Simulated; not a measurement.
# The crystal structure of In₂FeS₄

Indite (In₂FeS₄), cubic, space group Fd3̄m (No. 227), with a = 10.500 Å. Cell and atoms were relaxed with PBEsol.

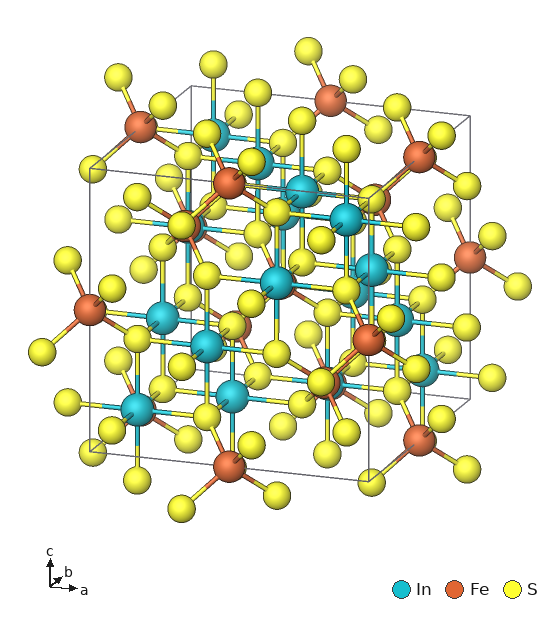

The frame is the conventional cell. Atoms beyond the cell are drawn where they complete the neighbours of those inside.

Around each In lie six S, at the corners of a regular octahedron, 2.62 Å away. Around each Fe lie four S, at the corners of a regular tetrahedron, 2.28 Å away. The InS₆ octahedra share edges with one another. No two FeS₄ tetrahedra have an atom in common. Each S is bound to one Fe and three In. Taken together, the bonds run through the whole crystal in three dimensions.

The conventional cell holds 8 formula units in 1157.6 Å³, which makes a density of 4.75 g/cm³.

The run (cell relaxation, PBEsol, spin-polarised, In2FeS4, 14 atoms, k-mesh 6×6×6, cutoff 420 eV) took 2.2 min on 8 threads of Arm Neoverse N1, shared host.
